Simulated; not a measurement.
## NbC (Niobocarbide, Fm-3m): pressure against volume, fitted and tested on a withheld row

System: NbC (Niobocarbide, Fm-3m), 1 C and 1 Nb in the cell. From the study “NbC (Niobocarbide, Fm-3m): zone-centre modes under pressure”.

Method: DFT LDA, scalar-relativistic, plane waves, PAW; PAW set soft_1. Settings shared by all rows: cutoff 420 eV. The runs are without spin polarisation, although the cell has an odd electron count. The PAW files were made for PBE; the program adapts parts of them to the functional of the run, but their partial waves stay those of PBE, an approximation that was not tested in this session. Only the zone centre was solved, so an instability at another wavevector cannot show here.

Each row is one cell with its response, relaxed at fixed volume as far as symmetry leaves anything free; energies are extrapolated to zero smearing, and E0 is that at rest; shape and atoms are relaxed in each cell where symmetry leaves them free; all runs use 16×16×16 k points and Methfessel-Paxton smearing of 0.2 eV.

Computed values, one withheld:

```tsv
volume (Å³/atom)	pressure (GPa)
9.76	43.73
9.9769	33.07
10.194	23.48
10.411	14.83
10.628	7.03
10.736	3.43
10.844	0.01
11.061	?
11.278	-12.04
11.495	-17.18
```

Q: What pressure should the row at volume = 11.061 Å³/atom hold? Fit a suitable law to the other rows.

**Law.** The bulk modulus is B = −dP/d ln V, and it changes with volume, so the pressure is fitted as a parabola in u = ln(V/10.736). In symbols, P = c0 + c1 u + c2 u², with pressure in GPa.

**Fit.** Least squares on 9 rows gives c0 = 3.3817, c1 = -351.005 and c2 = 747.973.

```tsv
volume (Å³/atom)	u	computed	fit	computed − fit
9.76	-0.09531	43.73	43.631	0.099
9.9769	-0.07333	33.07	33.143	-0.073
10.194	-0.051803	23.48	23.572	-0.092
10.411	-0.03074	14.83	14.878	-0.048
10.628	-0.010111	7.03	7.007	0.023
10.736	0	3.43	3.382	0.048
10.844	0.010009	0.01	-0.057	0.067
11.278	0.049251	-12.04	-12.091	0.051
11.495	0.06831	-17.18	-17.105	-0.075
```

At V = 10.736, where u = 0, the slope gives B = −dP/d ln V = 351 GPa. The fit crosses zero pressure at u = 0.00984, V = 10.84 Å³/atom.

**Prediction.** At volume = 11.061 Å³/atom, u = 0.029823, so the law predicts -6.421 GPa. The computed value is -6.33 GPa, 0.091 above the prediction. The row lies between fitted rows, so this is an interpolation. The miss is 1.3 times the rms residual of the fit, 0.068.

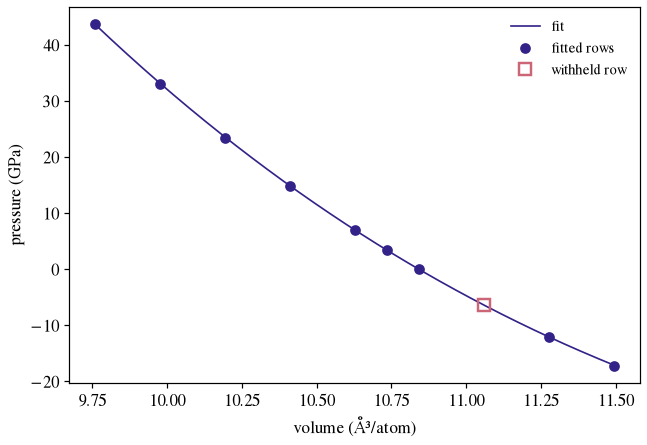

The rows, the fitted law and the withheld row.

Wall times in the study that this comes from, which may hold more runs than are used here (LDA, NbC, 2 atoms, cutoff 420 eV), all on 4 threads of Arm Neoverse V1, shared host:

| run | k-mesh | runs | wall time |
| --- | --- | --- | --- |
| cell relaxation | 8×8×8 | 1 | 1.3 s |
| cell relaxation | 16×16×16 | 2 | 2.8 to 3.3 s each |
| DFPT phonons | 16×16×16 | 10 | 8.2 to 8.9 s each |
| SCF | 16×16×16 | 9 | 1.1 to 1.2 s each |

[Logs are printed without paths, hosts, clocks, repeated set-up lines and the standing remarks that a program may print on its own settings, such as how far it seeks lower states.]

[Hosts, paths, dates, database ids (printed as entryN), source tags and the programs' standing remarks are cut or masked in the printed files.]
